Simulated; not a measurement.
# GaH2+ (triplet): wave-function methods side by side at distance Ga1–H2 = 6.114 Å, cc-pVTZ

Aim: climb from Hartree-Fock through coupled cluster and multireference methods for GaH2+ (triplet) at one geometry and basis, and see what each rung misses.

The runs use an electronic-structure code, Gaussian basis; cc-pVTZ, core rule «outside noble gas», up to 14 orbitals frozen.

To be run: UHF; CCSD(T) on ROHF; CCSD(T) on UHF; BCCD(T) on ROHF; CISD; CCSDT(Q) on ROHF; CCSDT(Q) on UHF; CASSCF and MRCISD+Q, 4 electrons in 4 orbitals; CASSCF and NEVPT2, 4 electrons in 4 orbitals; CASSCF and MRCISD+Q, 4 electrons in 6 orbitals; CASSCF and NEVPT4(SD), 4 electrons in 6 orbitals; CASSCF and NEVPT2, 4 electrons in 6 orbitals; Full CI.

24 further runs of the same task are left out: 3 for a known fault of the program, 16 that didn't finish, 5 set aside as unsound or not needed.

## (1) The geometry

The geometry derives from a PBE0/def2-TZVP stationary point (not a proven minimum). One bond is set to the value named and the two fragments are kept rigid. No spin-orbit coupling is included. The filled d shell of Ga may be among the frozen orbitals whatever the setting's name suggests; the logs give the count.

3 atoms, charge 1, spin multiplicity 3.

Atoms are counted from 1 here; the program's logs count them from 0.

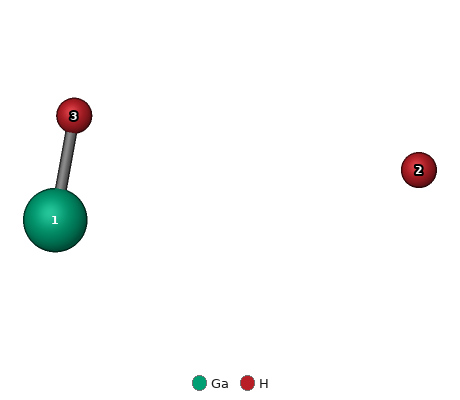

The structure; gallium teal, hydrogen red; atoms are numbered from 1 in the order of the file.

In the tables R marks a restricted open-shell determinant and U an unrestricted one; 'pair' is the active space of 4 electrons in 4 orbitals; 'valence' is the active space of 4 electrons in 6 orbitals; energies count from the table's Hartree-Fock row.

## (2) UHF

Input file in.yaml:

```yaml
crystal:
  periodic: [false, false, false]
  atoms:
    - {symbol: Ga, position_ang: [0.000000, -0.035854, -0.089642]}
    - {symbol: H, position_ang: [0.000000, 3.554255, 4.859308]}
    - {symbol: H, position_ang: [0.000000, -1.074106, 1.341584]}
basis:
  gaussian: {orbitals: cc-pVTZ}
total_charge: 1
magnetization: {spin_polarized: true, initial_magnetization: 2}
hamiltonian: {xc: hf}
output: {orbitals: {seedname: orbitals}}
```

Started as:

```console
dft run in.yaml --threads 1 --pin off --events-out ev --progress --plain --max-ram 2393MiB
```

The program printed:

```text
Functional definition: HF
  name "HF"
  cite "Fock, Z. Phys. 61, 126 (1930) doi:10.1007/BF01340294"
  parent pbe
  exchange = exact_x
  correlation = 0
585 factors; their error is unknown
mean field evaluation 1: about -52354.9551 eV, gradient 6.3e0 eV
mean field evaluation 2: about -52355.5102 eV, gradient 2.5e0 eV
mean field evaluation 4: about -52355.6401 eV, gradient 2.6e-1 eV
mean field evaluation 8: about -52356.4679 eV, gradient 1.3e-1 eV
mean field -52356.46842722 eV, -1924.0647262116 hartree, gradient 1.9e-5 eV, S^2 2.057685; 0 other end points of the search recorded, 0 dependent functions left out
reference -52356.46842722 eV, -1924.0647262116 hartree; 17, 15 occupied and 54, 56 virtual orbitals, 585 factors
Total energy: -52356.46842722 eV, -1924.0647262116 hartree
```

It took 0.57 s on 1 thread of Intel Xeon Platinum 8259CL at 2.50GHz, shared host.

From the report: ⟨S²⟩ of the determinant 2.058 (pure triplet: 2.00).

## (3) CCSD(T) on ROHF

in.yaml, as its differences from that of step 2:

```diff
@@ -9,4 +9,4 @@
 total_charge: 1
-magnetization: {spin_polarized: true, initial_magnetization: 2}
-hamiltonian: {xc: hf}
-output: {orbitals: {seedname: orbitals}}
+magnetization: {spin_polarized: false, initial_magnetization: 2}
+correlation: {method: ccsd_t, electrons: outside_noble_gas}
+output: {forces: true}
```

The command is unchanged.

The program printed (excerpt; [...] marks lines left out):

```text
Functional definition: HF
  name "HF"
  cite "Fock, Z. Phys. 61, 126 (1930) doi:10.1007/BF01340294"
  parent pbe
[...]
427 factors; integrals over basis functions are off by at most 9.7e-4 eV
[...]
mean field -52356.16724978 eV, -1924.0536581445 hartree, gradient 2.4e-6 eV, S^2 2.000000; 2 other end points of the search recorded, 0 dependent functions left out
14 core orbitals not correlated: weight in the atoms' cores, before any rotation towards them, 0.999 or more for the frozen orbitals, at most 0.000 for the correlated occupied ones
reference -52356.16724978 eV, -1924.0536581445 hartree; 3, 1 occupied and 54, 56 virtual orbitals, 427 factors
second order -1.01056247 eV of doubles, -0.11782262 eV of singles
cycle   1  -1.35480313 eV  change   -2.2e-1 eV  update   5.0e-2
[...]
cycle  11  -1.50556052 eV  change    2.5e-7 eV  update   5.0e-7
perturbative correction -0.02309233 eV, -0.0008486276 hartree
[...]
Total energy: -52357.69590263 eV, -1924.1098351006 hartree
Atom 0 at     0.000000    -0.035854    -0.089642 Å, force     0.000000    -0.319054     0.442218 eV/Å
Atom 1 at     0.000000     3.554255     4.859308 Å, force     0.000000    -0.000921    -0.001239 eV/Å
Atom 2 at     0.000000    -1.074106     1.341584 Å, force    -0.000000     0.319975    -0.440978 eV/Å
Dipole moment:     0.000000    -0.119377    -0.122192 e Å
```

It took 5.5 s on 1 thread of Intel Xeon Platinum 8259CL at 2.50GHz, shared host; peak memory 0.25 GiB.

From the report: correlation -1.5287 eV; T1 0.042; largest double amplitude 0.10.

## (4) CCSD(T) on UHF

in.yaml, as its differences from that of step 3:

```diff
@@ -9,3 +9,3 @@
 total_charge: 1
-magnetization: {spin_polarized: false, initial_magnetization: 2}
+magnetization: {spin_polarized: true, initial_magnetization: 2}
 correlation: {method: ccsd_t, electrons: outside_noble_gas}
```

The command is unchanged.

The program printed (excerpt; [...] marks lines left out):

```text
Functional definition: HF
  name "HF"
  cite "Fock, Z. Phys. 61, 126 (1930) doi:10.1007/BF01340294"
  parent pbe
[...]
427 factors; integrals over basis functions are off by at most 9.7e-4 eV
[...]
mean field -52356.46901422 eV, -1924.0647477834 hartree, gradient 1.8e-6 eV, S^2 2.057685; 0 other end points of the search recorded, 0 dependent functions left out
14 core orbitals not correlated: weight in the atoms' cores, before any rotation towards them, 0.999 or more for the frozen orbitals, at most 0.001 for the correlated occupied ones
reference -52356.46901422 eV, -1924.0647477834 hartree; 3, 1 occupied and 54, 56 virtual orbitals, 427 factors
second order -0.83528942 eV of doubles, -0.00000000 eV of singles
cycle   1  -1.03882893 eV  change   -2.0e-1 eV  update   5.2e-2
[...]
cycle  11  -1.22246730 eV  change   -4.5e-7 eV  update   6.2e-7
perturbative correction -0.01331519 eV, -0.0004893241 hartree
[...]
Total energy: -52357.70479671 eV, -1924.1101619521 hartree
Atom 0 at     0.000000    -0.035854    -0.089642 Å, force     0.000000    -0.330471     0.457957 eV/Å
Atom 1 at     0.000000     3.554255     4.859308 Å, force     0.000000    -0.000920    -0.001239 eV/Å
Atom 2 at     0.000000    -1.074106     1.341584 Å, force    -0.000000     0.331391    -0.456718 eV/Å
Dipole moment:     0.000000    -0.118717    -0.123105 e Å
```

Run time: 4.5 s. Hardware: 1 thread of Intel Xeon Platinum 8259CL at 2.50GHz, shared host; peak memory 0.25 GiB.

From the report: ⟨S²⟩ of the determinant 2.058 (pure triplet: 2.00); correlation -1.2358 eV; T1 0.024; largest double amplitude 0.09.

## (5) BCCD(T) on ROHF

in.yaml, as its differences from that of step 4:

```diff
@@ -9,4 +9,3 @@
 total_charge: 1
-magnetization: {spin_polarized: true, initial_magnetization: 2}
-correlation: {method: ccsd_t, electrons: outside_noble_gas}
-output: {forces: true}
+magnetization: {spin_polarized: false, initial_magnetization: 2}
+correlation: {method: bccd_t, electrons: outside_noble_gas}
```

Launched as before.

The program printed (excerpt; [...] marks lines left out):

```text
Functional definition: HF
  name "HF"
  cite "Fock, Z. Phys. 61, 126 (1930) doi:10.1007/BF01340294"
  parent pbe
[...]
427 factors; integrals over basis functions are off by at most 9.7e-4 eV
[...]
mean field -52356.16724978 eV, -1924.0536581445 hartree, gradient 2.4e-6 eV, S^2 2.000000; 2 other end points of the search recorded, 0 dependent functions left out
14 core orbitals not correlated: weight in the atoms' cores, before any rotation towards them, 0.999 or more for the frozen orbitals, at most 0.000 for the correlated occupied ones
reference -52356.16724978 eV, -1924.0536581445 hartree; 3, 1 occupied and 54, 56 virtual orbitals, 427 factors
second order -1.01056247 eV of doubles, -0.11782262 eV of singles
cycle   1  -1.37584588 eV  change   -2.4e-1 eV  update   5.1e-2
[...]
cycle  10  -1.51252551 eV  change    2.7e-6 eV  update   4.4e-6
perturbative correction -0.01662390 eV, -0.0006109170 hartree
Total energy: -52357.69639918 eV, -1924.1098533487 hartree
```

Wall time 2.6 s (1 thread of Intel Xeon Platinum 8259CL at 2.50GHz, shared host).

From the report: correlation -1.5291 eV; largest double amplitude 0.10.

## (6) CISD

in.yaml, as its differences from that of step 5:

```diff
@@ -10,2 +10,2 @@
 magnetization: {spin_polarized: false, initial_magnetization: 2}
-correlation: {method: bccd_t, electrons: outside_noble_gas}
+correlation: {active_space: {ras: {orbitals: [1, 2, 54], electrons: 4, max_holes: 2, max_particles: 2}, fixed_orbitals: true}}
```

Launched as before.

The program printed:

```text
Functional definition: HF
  name "HF"
  cite "Fock, Z. Phys. 61, 126 (1930) doi:10.1007/BF01340294"
  parent pbe
  exchange = exact_x
  correlation = 0
427 factors; integrals over basis functions are off by at most 9.7e-4 eV
mean field evaluation 1: about -52355.6903 eV, gradient 6.3e0 eV
mean field evaluation 2: about -52355.6903 eV, gradient 6.3e0 eV
mean field evaluation 4: about -52356.1466 eV, gradient 8.7e-1 eV
mean field evaluation 8: about -52356.1620 eV, gradient 1.9e-1 eV
mean field evaluation 16: about -52356.1672 eV, gradient 2.4e-6 eV
mean field -52356.16724978 eV, -1924.0536581445 hartree, gradient 2.4e-6 eV, S^2 2.000000; 2 other end points of the search recorded, 0 dependent functions left out
reference -52356.16724978 eV, -1924.0536581445 hartree; 17, 15 occupied and 54, 56 virtual orbitals, 427 factors
state -52357.66627719 eV, -1924.1087463858 hartree
Total energy: -52357.66627719 eV, -1924.1087463858 hartree
```

Wall time 1.8 s (1 thread of Intel Xeon Platinum 8259CL at 2.50GHz, shared host).

From the report: 19,935 determinants.

## (7) CCSDT(Q) on ROHF

in.yaml, as its differences from that of step 6:

```diff
@@ -10,2 +10,2 @@
 magnetization: {spin_polarized: false, initial_magnetization: 2}
-correlation: {active_space: {ras: {orbitals: [1, 2, 54], electrons: 4, max_holes: 2, max_particles: 2}, fixed_orbitals: true}}
+correlation: {method: ccsdt_q, electrons: outside_noble_gas}
```

The command is unchanged.

The program printed (excerpt; [...] marks lines left out):

```text
Functional definition: HF
  name "HF"
  cite "Fock, Z. Phys. 61, 126 (1930) doi:10.1007/BF01340294"
  parent pbe
[...]
717 factors; integrals over basis functions are off by at most 1.5e-7 eV
[...]
mean field -52356.16725495 eV, -1924.0536583348 hartree, gradient 1.9e-6 eV, S^2 2.000000; 2 other end points of the search recorded, 0 dependent functions left out
14 core orbitals not correlated: weight in the atoms' cores, before any rotation towards them, 0.999 or more for the frozen orbitals, at most 0.000 for the correlated occupied ones
reference -52356.16725495 eV, -1924.0536583348 hartree; 3, 1 occupied and 54, 56 virtual orbitals, 717 factors
second order -1.01057740 eV of doubles, -0.11782322 eV of singles
cycle   1  -1.35480305 eV  change   -2.2e-1 eV  update   5.1e-2
[...]
cycle  12  -1.53504307 eV  change    3.5e-7 eV  update   2.7e-7
perturbative correction -0.00000019 eV, -0.0000000071 hartree
Total energy: -52357.70229822 eV, -1924.1100701342 hartree
```

It took 13 s on 1 thread of Intel Xeon Platinum 8259CL at 2.50GHz, shared host; peak memory 0.35 GiB.

From the report: correlation -1.5350 eV; T1 0.043; largest double amplitude 0.10.

## (8) CCSDT(Q) on UHF

in.yaml, as its differences from that of step 7:

```diff
@@ -9,3 +9,3 @@
 total_charge: 1
-magnetization: {spin_polarized: false, initial_magnetization: 2}
+magnetization: {spin_polarized: true, initial_magnetization: 2}
 correlation: {method: ccsdt_q, electrons: outside_noble_gas}
```

The command is unchanged.

The program printed (excerpt; [...] marks lines left out):

```text
Functional definition: HF
  name "HF"
  cite "Fock, Z. Phys. 61, 126 (1930) doi:10.1007/BF01340294"
  parent pbe
[...]
717 factors; integrals over basis functions are off by at most 1.5e-7 eV
[...]
mean field -52356.46902030 eV, -1924.0647480069 hartree, gradient 1.6e-6 eV, S^2 2.057685; 0 other end points of the search recorded, 0 dependent functions left out
14 core orbitals not correlated: weight in the atoms' cores, before any rotation towards them, 0.999 or more for the frozen orbitals, at most 0.001 for the correlated occupied ones
reference -52356.46902030 eV, -1924.0647480069 hartree; 3, 1 occupied and 54, 56 virtual orbitals, 717 factors
second order -0.83530254 eV of doubles, -0.00000000 eV of singles
cycle   1  -1.03882854 eV  change   -2.0e-1 eV  update   5.3e-2
[...]
cycle  12  -1.24121133 eV  change    3.4e-7 eV  update   3.8e-7
perturbative correction -0.00000014 eV, -0.0000000053 hartree
Total energy: -52357.71023178 eV, -1924.1103616872 hartree
```

It took 12 s on 1 thread of Intel Xeon Platinum 8259CL at 2.50GHz, shared host; peak memory 0.34 GiB.

From the report: ⟨S²⟩ of the determinant 2.058 (pure triplet: 2.00); correlation -1.2412 eV; T1 0.023; largest double amplitude 0.10.

## (9) CASSCF and MRCISD+Q, 4 electrons in 4 orbitals

in.yaml, as its differences from that of step 8:

```diff
@@ -9,3 +9,3 @@
 total_charge: 1
-magnetization: {spin_polarized: true, initial_magnetization: 2}
-correlation: {method: ccsdt_q, electrons: outside_noble_gas}
+magnetization: {spin_polarized: false, initial_magnetization: 2}
+correlation: {method: fic_mrcisd_q, electrons: outside_noble_gas, active_space: {window: {electrons: 4, orbitals: 4}}}
```

Launched as before.

The program printed (excerpt; [...] marks lines left out):

```text
Functional definition: HF
  name "HF"
  cite "Fock, Z. Phys. 61, 126 (1930) doi:10.1007/BF01340294"
  parent pbe
[...]
427 factors; integrals over basis functions are off by at most 9.7e-4 eV
[...]
mean field -52356.16724978 eV, -1924.0536581445 hartree, gradient 2.4e-6 eV, S^2 2.000000; 2 other end points of the search recorded, 0 dependent functions left out
reference -52356.16724978 eV, -1924.0536581445 hartree; 17, 15 occupied and 54, 56 virtual orbitals, 427 factors
state -52356.88757963 eV, -1924.0801297783 hartree
contracted CI cycle   1: correlation 0.00000000 eV, 0.0000000000 hartree, residual 6.10e0 eV
contracted CI cycle   2: correlation -0.72550830 eV, -0.0266619383 hartree, residual 1.96e0 eV
contracted CI cycle   3: correlation -0.78980956 eV, -0.0290249659 hartree, residual 5.93e-1 eV
contracted CI cycle   4: correlation -0.79596808 eV, -0.0292512873 hartree, residual 2.10e-1 eV
contracted CI cycle   5: correlation -0.79668295 eV, -0.0292775584 hartree, residual 6.79e-2 eV
contracted CI cycle   6: correlation -0.79675466 eV, -0.0292801937 hartree, residual 2.04e-2 eV
contracted CI cycle   7: correlation -0.79676105 eV, -0.0292804285 hartree, residual 6.31e-3 eV
contracted CI cycle   8: correlation -0.79676161 eV, -0.0292804492 hartree, residual 1.60e-3 eV
contracted CI cycle   9: correlation -0.79676165 eV, -0.0292804505 hartree, residual 4.21e-4 eV
state -52356.88757963 eV, -1924.0801297783 hartree; corrected -52357.70690672 eV, -1924.1102394936 hartree
Total energy: -52357.70690672 eV, -1924.1102394936 hartree
```

Wall time 2.6 s (1 thread of Intel Xeon Platinum 8259CL at 2.50GHz, shared host).

From the report: 36 determinants; active occupations 1.96, 1.00, 1.00, 0.04.

## (10) CASSCF and NEVPT2, 4 electrons in 4 orbitals

in.yaml, as its differences from that of step 9:

```diff
@@ -10,2 +10,2 @@
 magnetization: {spin_polarized: false, initial_magnetization: 2}
-correlation: {method: fic_mrcisd_q, electrons: outside_noble_gas, active_space: {window: {electrons: 4, orbitals: 4}}}
+correlation: {method: sc_nevpt2, electrons: outside_noble_gas, active_space: {window: {electrons: 4, orbitals: 4}}}
```

The command is unchanged.

The program printed:

```text
Functional definition: HF
  name "HF"
  cite "Fock, Z. Phys. 61, 126 (1930) doi:10.1007/BF01340294"
  parent pbe
  exchange = exact_x
  correlation = 0
427 factors; integrals over basis functions are off by at most 9.7e-4 eV
mean field evaluation 1: about -52355.6903 eV, gradient 6.3e0 eV
mean field evaluation 2: about -52355.6903 eV, gradient 6.3e0 eV
mean field evaluation 4: about -52356.1466 eV, gradient 8.7e-1 eV
mean field evaluation 8: about -52356.1620 eV, gradient 1.9e-1 eV
mean field evaluation 16: about -52356.1672 eV, gradient 2.4e-6 eV
mean field -52356.16724978 eV, -1924.0536581445 hartree, gradient 2.4e-6 eV, S^2 2.000000; 2 other end points of the search recorded, 0 dependent functions left out
reference -52356.16724978 eV, -1924.0536581445 hartree; 17, 15 occupied and 54, 56 virtual orbitals, 427 factors
state -52356.88757963 eV, -1924.0801297783 hartree
state -52356.88757963 eV, -1924.0801297783 hartree; corrected -52357.38132123 eV, -1924.0982744476 hartree
Total energy: -52357.38132123 eV, -1924.0982744476 hartree
```

It took 2.4 s on 1 thread of Intel Xeon Platinum 8259CL at 2.50GHz, shared host.

From the report: 36 determinants; active occupations 1.96, 1.00, 1.00, 0.04.

## (11) CASSCF and MRCISD+Q, 4 electrons in 6 orbitals

in.yaml, as its differences from that of step 10:

```diff
@@ -10,2 +10,2 @@
 magnetization: {spin_polarized: false, initial_magnetization: 2}
-correlation: {method: sc_nevpt2, electrons: outside_noble_gas, active_space: {window: {electrons: 4, orbitals: 4}}}
+correlation: {method: fic_mrcisd_q, electrons: outside_noble_gas, active_space: {window: {electrons: 4, orbitals: 6}, shells: [{species: Ga, l: s, shell: 4}, {species: Ga, l: p, shell: 4}, {species: H, l: s, shell: 1}]}}
```

Launched as before.

The program printed (excerpt; [...] marks lines left out):

```text
Functional definition: HF
  name "HF"
  cite "Fock, Z. Phys. 61, 126 (1930) doi:10.1007/BF01340294"
  parent pbe
[...]
717 factors; integrals over basis functions are off by at most 1.5e-7 eV
[...]
mean field -52356.16725495 eV, -1924.0536583348 hartree, gradient 1.9e-6 eV, S^2 2.000000; 2 other end points of the search recorded, 0 dependent functions left out
reference -52356.16725495 eV, -1924.0536583348 hartree; 17, 15 occupied and 54, 56 virtual orbitals, 717 factors
state -52357.27776426 eV, -1924.0944687989 hartree
contracted CI cycle   1: correlation 0.00000000 eV, 0.0000000000 hartree, residual 5.00e0 eV
contracted CI cycle   2: correlation -0.39262066 eV, -0.0144285432 hartree, residual 1.19e0 eV
contracted CI cycle   3: correlation -0.41127834 eV, -0.0151142001 hartree, residual 2.46e-1 eV
contracted CI cycle   4: correlation -0.41217846 eV, -0.0151472792 hartree, residual 6.12e-2 eV
contracted CI cycle   5: correlation -0.41222300 eV, -0.0151489159 hartree, residual 1.32e-2 eV
contracted CI cycle   6: correlation -0.41222529 eV, -0.0151490000 hartree, residual 3.07e-3 eV
contracted CI cycle   7: correlation -0.41222540 eV, -0.0151490041 hartree, residual 5.89e-4 eV
state -52357.27776426 eV, -1924.0944687989 hartree; corrected -52357.69414141 eV, -1924.1097703770 hartree
Total energy: -52357.69414141 eV, -1924.1097703770 hartree
Checks for a lower state left out: starts, orbital_swaps
```

Run time: 3.3 s. Hardware: 1 thread of Intel Xeon Platinum 8259CL at 2.50GHz, shared host.

From the report: 125 determinants; active occupations 1.92, 1.00, 0.99, 0.04, 0.02, 0.02.

## (12) CASSCF and NEVPT4(SD), 4 electrons in 6 orbitals

Input file in.yaml:

```yaml
crystal:
  periodic: [false, false, false]
  atoms:
    - {symbol: Ga, position_ang: [0.000000, -0.035854, -0.089642]}
    - {symbol: H, position_ang: [0.000000, 3.554255, 4.859308]}
    - {symbol: H, position_ang: [0.000000, -1.074106, 1.341584]}
basis:
  gaussian: {orbitals: cc-pVTZ}
total_charge: 1
magnetization: {spin_polarized: false, initial_magnetization: 2}
correlation: {method: fic_nevpt4_sd, electrons: outside_noble_gas, active_space: {window: {electrons: 4, orbitals: 6}, shells: [{species: Ga, l: s, shell: 4}, {species: Ga, l: p, shell: 4}, {species: H, l: s, shell: 1}]}}
```

Same command.

The program printed:

```text
Functional definition: HF
  name "HF"
  cite "Fock, Z. Phys. 61, 126 (1930) doi:10.1007/BF01340294"
  parent pbe
  exchange = exact_x
  correlation = 0
717 factors; integrals over basis functions are off by at most 1.5e-7 eV
mean field evaluation 1: about -52355.6901 eV, gradient 6.3e0 eV
mean field evaluation 2: about -52355.6902 eV, gradient 6.3e0 eV
mean field evaluation 4: about -52356.1464 eV, gradient 8.7e-1 eV
mean field evaluation 8: about -52356.1620 eV, gradient 1.9e-1 eV
mean field evaluation 16: about -52356.1673 eV, gradient 1.9e-6 eV
mean field -52356.16725495 eV, -1924.0536583348 hartree, gradient 1.9e-6 eV, S^2 2.000000; 2 other end points of the search recorded, 0 dependent functions left out
reference -52356.16725495 eV, -1924.0536583348 hartree; 17, 15 occupied and 54, 56 virtual orbitals, 717 factors
state -52357.27776426 eV, -1924.0944687989 hartree
state -52357.27776426 eV, -1924.0944687989 hartree; corrected -52357.67801716 eV, -1924.1091778219 hartree
Total energy: -52357.67801716 eV, -1924.1091778219 hartree
Checks for a lower state left out: starts, orbital_swaps
```

Run time: 3 s. Hardware: 1 thread of Intel Xeon Platinum 8259CL at 2.50GHz, shared host.

From the report: 125 determinants; active occupations 1.92, 1.00, 0.99, 0.04, 0.02, 0.02.

(Part 1 of 2 ends here.)
